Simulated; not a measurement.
## O_i (void) in GaN (F-43m): charge-transition levels and formation energies

Aim: at which Fermi levels does O_i (void) in GaN (F-43m) change its charge? The model is a cell of 54 host atoms with 1 O put in.

Calculated with an electronic-structure code; place-levels on r2SCAN runs: charge-transition levels and formation energies with image-charge correction and potential alignment at the atomic sites; PAW set soft_1.

## Step 1: The structure

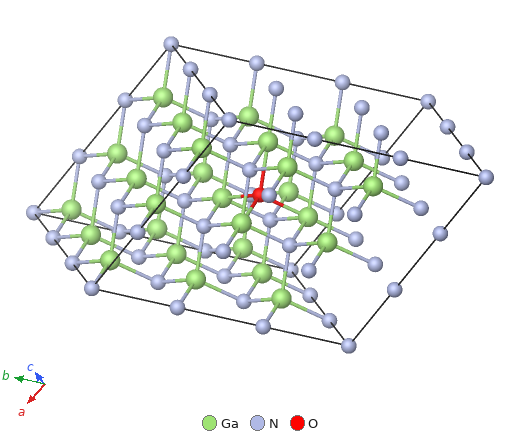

The cell as given, from a free direction (gallium green, nitrogen light blue, oxygen red). Bonds to atoms that aren't drawn are left out. Some periodic images of atoms are drawn too.

The cell holds 55 atoms: 27 Ga, 27 N and 1 O. Its edges and angles: a = 9.542 Å, b = 9.542 Å, c = 9.542 Å, α = 60.0°, β = 60.0°, γ = 60.0°. It derives from GaN (space group F-43m). Nearest the centre at fractional (0.250, 0.250, 0.917): O55 at 0.00 Å, Ga25 at 1.95 Å, Ga7 at 1.95 Å, Ga19 at 1.95 Å, Ga29 at 1.95 Å, N20 at 2.25 Å, N8 at 2.25 Å, N2 at 2.25 Å.

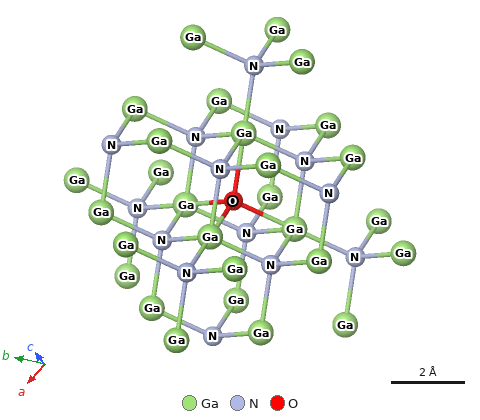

The atoms within 5 Å of the centre.

Structure file:

```xyz
55
Lattice="0.0000 6.7473 6.7473 6.7473 0.0000 6.7473 6.7473 6.7473 0.0000" Properties=species:S:1:pos:R:3 pbc="T T T"
Ga    0.0000    0.0000    0.0000
N     1.1245    1.1245    1.1245
Ga    2.2491    2.2491    0.0000
N     3.3736    3.3736    1.1245
Ga    4.4982    4.4982    0.0000
N     5.6227    5.6227    1.1245
Ga    2.2491    0.0000    2.2491
N     3.3736    1.1245    3.3736
Ga    4.4982    2.2491    2.2491
N     5.6227    3.3736    3.3736
Ga    6.7473    4.4982    2.2491
N     7.8718    5.6227    3.3736
Ga    4.4982    0.0000    4.4982
N     5.6227    1.1245    5.6227
Ga    6.7473    2.2491    4.4982
N     7.8718    3.3736    5.6227
Ga    8.9964    4.4982    4.4982
N    10.1209    5.6227    5.6227
Ga    0.0000    2.2491    2.2491
N     1.1245    3.3736    3.3736
Ga    2.2491    4.4982    2.2491
N     3.3736    5.6227    3.3736
Ga    4.4982    6.7473    2.2491
N     5.6227    7.8718    3.3736
Ga    2.2491    2.2491    4.4982
N     3.3736    3.3736    5.6227
Ga    4.4982    4.4982    4.4982
N     5.6227    5.6227    5.6227
Ga    6.7473    6.7473    4.4982
N     7.8718    7.8718    5.6227
Ga    4.4982    2.2491    6.7473
N     5.6227    3.3736    7.8718
Ga    6.7473    4.4982    6.7473
N     7.8718    5.6227    7.8718
Ga    8.9964    6.7473    6.7473
N    10.1209    7.8718    7.8718
Ga    0.0000    4.4982    4.4982
N     1.1245    5.6227    5.6227
Ga    2.2491    6.7473    4.4982
N     3.3736    7.8718    5.6227
Ga    4.4982    8.9964    4.4982
N     5.6227   10.1209    5.6227
Ga    2.2491    4.4982    6.7473
N     3.3736    5.6227    7.8718
Ga    4.4982    6.7473    6.7473
N     5.6227    7.8718    7.8718
Ga    6.7473    8.9964    6.7473
N     7.8718   10.1209    7.8718
Ga    4.4982    4.4982    8.9964
N     5.6227    5.6227   10.1209
Ga    6.7473    6.7473    8.9964
N     7.8718    7.8718   10.1209
Ga    8.9964    8.9964    8.9964
N    10.1209   10.1209   10.1209
O     7.8718    7.8718    3.3736
```

The host's dielectric constants go in as inputs: 6.00 for the electrons alone, 10.56 with the ions, computed on the host (DFPT, PBEsol, on the r2SCAN cell), and a cell off the functional's own equilibrium shifts the ionic part.

The cell's shortest repeat is 9.5 Å.

## Step 2: Charge states

A transition level is the Fermi level at which two charge states cost the same, so each charge needs its own total energy, at its own relaxed structure.

Random displacements of about 0.05 Å break the site symmetry at the start, so that the relaxation can reach a distorted minimum if there is one. Forces are taken on a 2×2×2 shifted mesh. The cell holds 2 electrons more than the neutral one, with a uniform background that keeps it neutral on the whole.

The sampling was tested on the host first: at the k-points planned (1x1x1 shifted 0.25 0.25 0.25) its energy lies 0.067 eV an atom from the dense-mesh value, so the final energies take a denser sampling.

One state's input; the others differ in charge, spin, start and seed, and in occupations where the table says so.

Contents of qm2.relax/input.yaml:

```yaml
crystal:
  lattice:
    - [0.0, 6.74729083, 6.74729083]
    - [6.74729083, 0.0, 6.74729083]
    - [6.74729083, 6.74729083, 0.0]
  atoms:
    - { symbol: Ga, position: [0.0, 0.0, 0.0] }
    - { symbol: "N", position: [0.08333333, 0.08333333, 0.08333333] }
    - { symbol: Ga, position: [0.0, 0.0, 0.33333333] }
    - { symbol: "N", position: [0.08333333, 0.08333333, 0.41666667] }
    - { symbol: Ga, position: [0.0, 0.0, 0.66666667] }
    - { symbol: "N", position: [0.08333333, 0.08333333, 0.75] }
    - { symbol: Ga, position: [0.0, 0.33333333, 0.0] }
    - { symbol: "N", position: [0.08333333, 0.41666667, 0.08333333] }
    - { symbol: Ga, position: [0.0, 0.33333333, 0.33333333] }
    - { symbol: "N", position: [0.08333333, 0.41666667, 0.41666667] }
    - { symbol: Ga, position: [0.0, 0.33333333, 0.66666667] }
    - { symbol: "N", position: [0.08333333, 0.41666667, 0.75] }
    - { symbol: Ga, position: [0.0, 0.66666667, 0.0] }
    - { symbol: "N", position: [0.08333333, 0.75, 0.08333333] }
    - { symbol: Ga, position: [0.0, 0.66666667, 0.33333333] }
    - { symbol: "N", position: [0.08333333, 0.75, 0.41666667] }
    - { symbol: Ga, position: [0.0, 0.66666667, 0.66666667] }
    - { symbol: "N", position: [0.08333333, 0.75, 0.75] }
    - { symbol: Ga, position: [0.33333333, 0.0, 0.0] }
    - { symbol: "N", position: [0.41666667, 0.08333333, 0.08333333] }
    - { symbol: Ga, position: [0.33333333, 0.0, 0.33333333] }
    - { symbol: "N", position: [0.41666667, 0.08333333, 0.41666667] }
    - { symbol: Ga, position: [0.33333333, 0.0, 0.66666667] }
    - { symbol: "N", position: [0.41666667, 0.08333333, 0.75] }
    - { symbol: Ga, position: [0.33333333, 0.33333333, 0.0] }
    - { symbol: "N", position: [0.41666667, 0.41666667, 0.08333333] }
    - { symbol: Ga, position: [0.33333333, 0.33333333, 0.33333333] }
    - { symbol: "N", position: [0.41666667, 0.41666667, 0.41666667] }
    - { symbol: Ga, position: [0.33333333, 0.33333333, 0.66666667] }
    - { symbol: "N", position: [0.41666667, 0.41666667, 0.75] }
    - { symbol: Ga, position: [0.33333333, 0.66666667, 0.0] }
    - { symbol: "N", position: [0.41666667, 0.75, 0.08333333] }
    - { symbol: Ga, position: [0.33333333, 0.66666667, 0.33333333] }
    - { symbol: "N", position: [0.41666667, 0.75, 0.41666667] }
    - { symbol: Ga, position: [0.33333333, 0.66666667, 0.66666667] }
    - { symbol: "N", position: [0.41666667, 0.75, 0.75] }
    - { symbol: Ga, position: [0.66666667, 0.0, 0.0] }
    - { symbol: "N", position: [0.75, 0.08333333, 0.08333333] }
    - { symbol: Ga, position: [0.66666667, 0.0, 0.33333333] }
    - { symbol: "N", position: [0.75, 0.08333333, 0.41666667] }
    - { symbol: Ga, position: [0.66666667, 0.0, 0.66666667] }
    - { symbol: "N", position: [0.75, 0.08333333, 0.75] }
    - { symbol: Ga, position: [0.66666667, 0.33333333, 0.0] }
    - { symbol: "N", position: [0.75, 0.41666667, 0.08333333] }
    - { symbol: Ga, position: [0.66666667, 0.33333333, 0.33333333] }
    - { symbol: "N", position: [0.75, 0.41666667, 0.41666667] }
    - { symbol: Ga, position: [0.66666667, 0.33333333, 0.66666667] }
    - { symbol: "N", position: [0.75, 0.41666667, 0.75] }
    - { symbol: Ga, position: [0.66666667, 0.66666667, 0.0] }
    - { symbol: "N", position: [0.75, 0.75, 0.08333333] }
    - { symbol: Ga, position: [0.66666667, 0.66666667, 0.33333333] }
    - { symbol: "N", position: [0.75, 0.75, 0.41666667] }
    - { symbol: Ga, position: [0.66666667, 0.66666667, 0.66666667] }
    - { symbol: "N", position: [0.75, 0.75, 0.75] }
    - { symbol: O, position: [0.25, 0.25, 0.916667] }
  host:
    repeats: [3, 3, 3]
    atoms:
      - { symbol: Ga, position: [0.0, 0.0, 0.0] }
      - { symbol: "N", position: [0.25, 0.25, 0.25] }
total_charge: -2
basis:
  ecutwfc: 500
  xc_grid: 2
hamiltonian:
  xc: r2scan
  pseudopotentials: { kind: paw, paw: { folder: soft_1 } }
kpoints:
  mp_grid: { grid: [2, 2, 2], shift: [0.5, 0.5, 0.5] }
scf:
  occupations: { method: fixed }
  max_iter: 100
output:
  forces: true
  charged_corrections:
    epsilon: 6.0
    static_epsilon: 10.56
    defect_position: [0.25, 0.25, 0.916667]
relax:
  f_tol: 0.02
  max_steps: 80
  random_displacement: { amplitude: 0.05, seed: 8834 }
checkpoint:
  write: "../qm2.relax.run"
  compress: false
  write_wavefunctions: true
  write_every: 100000
```

Run with:

```sh
$ dft run input.yaml --threads 4 --pin off --max-ram 7536MiB --backend cpu --events-out ev --progress --plain --runs-dir out
```

The run of this state that the levels use, under r2SCAN:

Contents of qm2.point/input.yaml:

```yaml
crystal:
  checkpoint: "../qm2.relax.run"
  host: checkpoint
total_charge: -2
basis:
  ecutwfc: 500
  xc_grid: 2
hamiltonian:
  xc: r2scan
  pseudopotentials: { kind: paw, paw: { folder: soft_1 } }
kpoints:
  mp_grid: { grid: [2, 2, 2], shift: [0.5, 0.5, 0.5] }
scf:
  occupations: { method: fixed }
  max_iter: 100
output:
  forces: true
  eigenvalues: true
  charged_corrections:
    epsilon: 6.0
    static_epsilon: 10.56
    defect_position: [0.25, 0.25, 0.916667]
  eigenstates: { localisation: true }
  populations: true
  band_densities: [{ bands: [v1, v1] }, { bands: [c1, c1] }]
  write_density: true
  write_potential: true
  volumetric_format: npy
checkpoint:
  read: "../qm2.relax.run"
  write: "../qm2.point.run"
  compress: false
  write_wavefunctions: false
  write_every: 100000
```

Relaxations under r2SCAN at a 2×2×2 shifted mesh; times on 4 threads of Arm Neoverse N1, shared host:

```csv
charge,moment (μB),occupations,outcome,steps,largest displacement against the far atoms (Å),time
−2,0,fixed,converged,5,0.17,8.6 min
−1,1,fixed,converged,7,0.18,27 min
0,0,fixed,converged,28,1.52,41 min
```

Single points under r2SCAN at a 2×2×2 shifted mesh; times on 4 threads of Arm Neoverse N1, shared host:

```csv
charge,moment (μB),occupations,outcome,time
−2,0,fixed,converged,2.2 min
−1,1,fixed,converged,3.8 min
0,0,fixed,converged,98 s
```

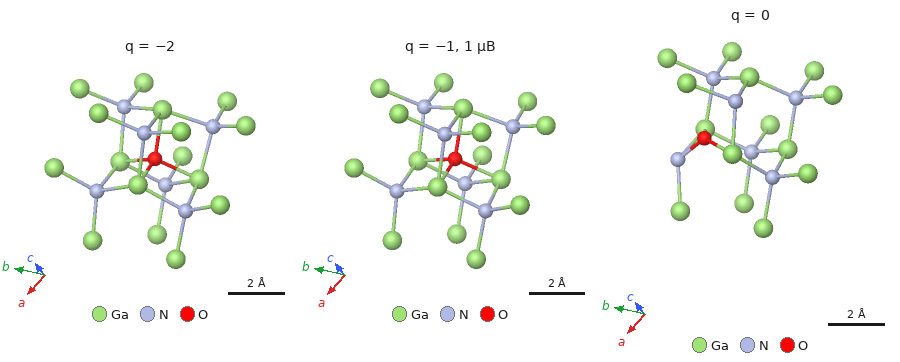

The structures near the centre after relaxation with r2SCAN, by charge.

Distances (Å) from O55 to the nearest atoms after relaxation with r2SCAN:

```csv
charge,moment (μB),1.,2.,3.,4.,5.,6.
−2,0,Ga 1.86,Ga 1.86,Ga 1.86,Ga 1.86,N 2.42,N 2.42
−1,1,Ga 1.91,Ga 1.91,Ga 1.91,Ga 1.91,N 2.30,N 2.32
0,0,N 1.46,Ga 1.78,Ga 2.10,N 2.40,Ga 2.40,N 2.65
```

## Step 3: place-levels, r2SCAN

A charged cell interacts with its images and the background, and its potential has another zero than the host's. place-levels removes the first by a point-charge model, screened by the static dielectric constant since the ions have relaxed around the charge, and the second by comparing potentials at atoms far from the defect.

The host is a run of the defect-free crystal in the same cutoffs, grids and k-points, so that basis and sampling errors cancel in part in the differences. The host is run in a cell of 2 atoms on a matching mesh. Its band edges are searched through the zone by a band path, so the gap is smaller than, or equal to, that on the mesh. Chemical potentials are energies per atom of O (O2 molecule), run with the same functional and cutoff.

Contents of levels.point.yaml:

```yaml
host:
  run: host.point.run
states: [qm2.point.run, qm1_M1.point.run, q0.point.run]
geometry_from:
  qm2.point.run: qm2.relax.run
  qm1_M1.point.run: qm1_M1.relax.run
  q0.point.run: q0.relax.run
  host.point.run: host.relax.run
chemical_potentials:
  O:
    energy: -565.989614
    dataset: <sha256 of the dataset>
epsilon: 6.0
static_epsilon: 10.56
vertical:
  - { from: qm2.point.run, to: qm2.point_neutral.run }
```

Run with:

```sh
$ dft place-levels levels.point.yaml -- --threads 4 --pin off --max-ram 7536MiB
```

Numbers of over 12 decimals in the logs are rounded to 6 here.

Output:

```text
[... repeated set-up lines and file paths are left out, and long positions are rounded to six places ...]
(0/-1) 2.453 eV above the valence edge, in the conduction band; not on the lower envelope
(-1/-2) 1.329 eV above the valence edge, 0.839 eV under the conduction edge; not on the lower envelope
(0/-2) 1.891 eV above the valence edge, 0.278 eV under the conduction edge: charges between them are lowest nowhere
formation energy of charge 0: +2.278 eV with the Fermi level at the valence edge
formation energy of charge -1: +4.731 eV with the Fermi level at the valence edge
formation energy of charge -2: +6.059 eV with the Fermi level at the valence edge
vertical -2 to 0: no energy, since no alignment is typed
  the change from vertical[0].from (qm2.point.run) to vertical[0].to (qm2.point_neutral.run): by its potential at epsilon 6 it stands at 0.265 0.266 0.932, with an rms radius of about 3.1 Å (1.8 1.8 1.8 Å across the planes of the cell's vectors); [...]
  edges by r2scan, gap 2.168 eV; the host is sampled to repeats of 19.08 Å
  the defect's cells are sampled to repeats of 19.08 Å, like sampling
  charge 0: +0.085 eV for its dipole among its images, +0.000 omitted
  charge -1: -113313.9681 eV with its correction of +0.105 eV, at epsilon 10.56, aligned at sites: +0.1271 eV, mean over 24 atomic sites at or beyond 4.77 Å from the defect at [0.2500, 0.2500, 0.9167], with -0.000000 for the charge's moments and without [...]
  charge -2: -113303.1896 eV with its correction of +0.647 eV, at epsilon 10.56, aligned at sites: +0.1399 eV, mean over 24 atomic sites at or beyond 4.77 Å from the defect at [0.2500, 0.2500, 0.9167], with +0.000000 for the charge's moments and without [...]
  of states[2] (q0.point.run): the far atoms show a dipole or second moment of the defect's charge, for which the correction takes or leaves out 0.085 eV: further moments aren't read, and the relaxed atoms' own pattern can pass for one, so compare a larger [...]
  of states[1] (qm1_M1.point.run): how wide its charge is, is not read beside other atoms or cores, and a band state would take no correction. [...]
  of states[0] (qm2.point.run): it parts from the run at its places by a charge that spreads by about 1.8 Å along one vector (1.3 Å or more is wide), by its potential at epsilon 6, taken for that of held ions (one typed too small widens it), where the cell [...]
  of vertical[0].from (qm2.point.run): it parts from the run at its places by a charge that spreads by about 1.8 Å along one vector (1.3 Å or more is wide), by its potential at epsilon 6, taken for that of held ions (one typed too small widens it), where the [...]
  of vertical[0].to (qm2.point_neutral.run): band_overlap_at_count; unresolved_pair_at_count
```

Wall time 0.4 s (4 threads of Arm Neoverse N1, shared host).

Levels between the charges placed, in eV above the valence top:

```csv
,gap (eV),(0/−1),(−1/−2)
r2SCAN,2.17,2.45,1.33
```

Corrections by state:

```csv
charge,moment (μB),image terms and alignment (eV),band filling (eV),ε used,"over the lowest of its charge, as the program ranks them, band filling apart (eV)"
0,0.0,0.085,-,-,0.000
−1,1.0,0.105,-,10.56,0.000
−2,0.0,0.647,-,10.56,0.000
```

The charged structures listed were also run neutral, and place-levels reads from each pair, by the potential or the spins, how wide the charge is by which they differ; that can be the carrier of either run.

```csv
charge,rms radius (Å),spread where it is widest against the cell (Å),wide from (Å),reading
−2,3.1,1.79,1.35,wide
```

The neutral runs of these pairs need not share the spin of the lowest neutral state, and very wide values only mean spread over the cell.

From the program's caveats on the states, each cut to its opening words:

- charge 0: the far atoms show a dipole or second moment of the defect's charge, for which the correction takes or leaves out 0.085 eV: further moments aren't read, and [...]
- charge 0: its displacements don't fall off away from the defect: farther atoms stand 0.02 Å off the host's places
- charge −1 (1 μB): how wide its charge is, is not read beside other atoms or cores, and a band state would take no correction
- charge −1 (1 μB): its displacements don't fall off away from the defect: farther atoms stand 0.01 Å off the host's places
- charge −1 (1 μB): flagged: stability check not made
- charge −2: it parts from the run at its places by a charge that spreads by about 1.8 Å along one vector (1.3 Å or more is wide), by its potential at epsilon 6, taken for [...]
- charge −2: its alignment with the host at atomic sites is doubtful: the mean over the far sites moves by +0.0671 eV from their farther parts to their nearer, more than [...]

The host's formation energy from the elements is -0.646 eV per atom; it sets how far the chemical potentials can move.

Limit set by the element alone; other compounds of these elements are not counted. Chemical potentials from the elements' reference states: Ga 0.00 eV, N -1.29 eV, O 0.00 eV. Formation energy by charge state (Ga-rich; gap 2.17 eV):

```csv
charge,at valence top (eV),at conduction bottom (eV),correction included (eV)
0,2.28,2.28,0.08
−1,4.73,2.56,0.10
−2,6.06,1.72,0.65
```

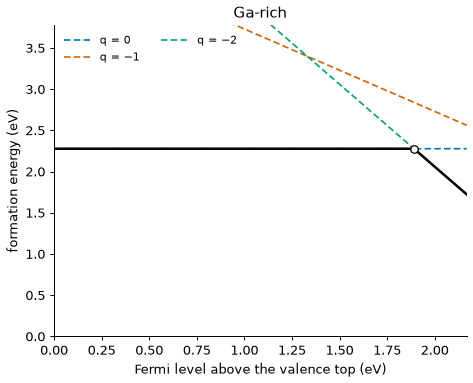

Formation energy against Fermi level; the thick line follows the lowest charge state and circles mark the transition levels.

Limit set by the element alone; other compounds of these elements are not counted. Chemical potentials from the elements' reference states: N 0.00 eV, Ga -1.29 eV, O 0.00 eV. Formation energy by charge state (N-rich; gap 2.17 eV):

```csv
charge,at valence top (eV),at conduction bottom (eV),correction included (eV)
0,2.28,2.28,0.08
−1,4.73,2.56,0.10
−2,6.06,1.72,0.65
```

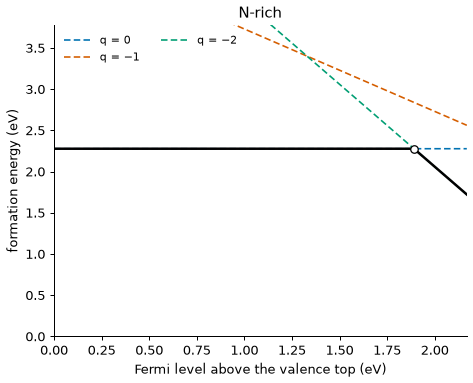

Formation energy against Fermi level; the thick line follows the lowest charge state and circles mark the transition levels.

The charge transition levels (eV, zero at the valence-band top of the host):

```csv
,conduction bottom,valence top
O_i (void),2.17,0.00
```

```csv
,level,energy (eV)
O_i (void),(0/−2),1.89
```

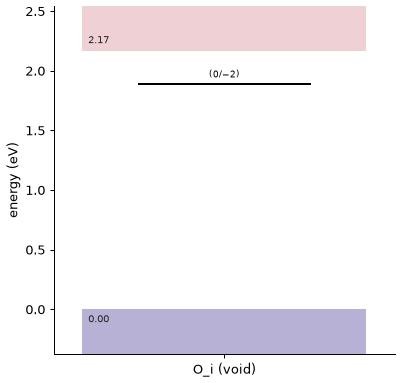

Charge transition levels. Shaded: valence and conduction bands.

## Step 4: What came out

| Item | Value |
| --- | --- |
| gap of the host | 2.17 eV (r2SCAN) |
| level (0/minus 1) | 2.45 eV above the valence top, past the conduction bottom, not a change between lowest states |
| level (minus 1/minus 2) | 1.33 eV above the valence top, not a change between lowest states |
| level (0/minus 2) | 1.89 eV above the valence top |
| lowest of the charges placed, just above the valence top (0.02 eV) | 0 |
| lowest of the charges placed, just below the conduction bottom (0.02 eV) | −2 |
| lowest formation energy at mid-gap of the charges run, Ga-rich | 2.28 eV |
| lowest formation energy at mid-gap of the charges run, N-rich | 2.28 eV |

What this shows: Of the charges placed (−2, −1 and 0), the lowest changes at 1.89 eV (0/−2) above the valence top, in a gap of 2.17 eV. (0/−2) lies nearer to a band edge than the share of the finite-size correction in it (0.28 eV), and that correction holds for a localised charge alone. (0/−2) passes over charge −1, which lies 0.56 eV above the two there; a lower structure or spin state of it, if missed, would change that. Charges above 0 and below −2 were not placed, so these runs say nothing of levels that involve them. States placed: 0 at 0 μB; −1 at 1 μB; −2 at 0 μB. Other spin states or structures, where not listed, weren't placed. At charge 0 the atom put in ends up to 1.5 Å from its starting place, so the name tells the start alone and the levels can join different sites. O is taken at its element; compounds, which aren't counted here, bound the chemical potentials and would shift these formation energies. The program doubts the alignment of potentials for at least one state, a sign that the cell is small. What this leaves open: r2SCAN makes the gap too small and tends to spread out bound carriers; where a gas molecule sets a chemical potential or the host's formation energy, its binding is uncorrected.

[Logs are printed without paths, hosts, clocks, repeated set-up lines and the standing remarks that a program may print on its own settings, such as how far it seeks lower states.]

[Hosts, paths, dates, database ids (printed as entryN), source tags and the programs' standing remarks are cut or masked in the printed files.]

[Where a table of states has a column of steps, it counts the stored structures, which are thinned; the runs took as many ionic steps or more.]

[A defect's name tells the site on which it was built; relaxed atoms can leave that site.]

[For some hosts the program warned that the k-mesh of the response run may be too coarse for force constants and the static dielectric constant; such warnings are not shown here.]
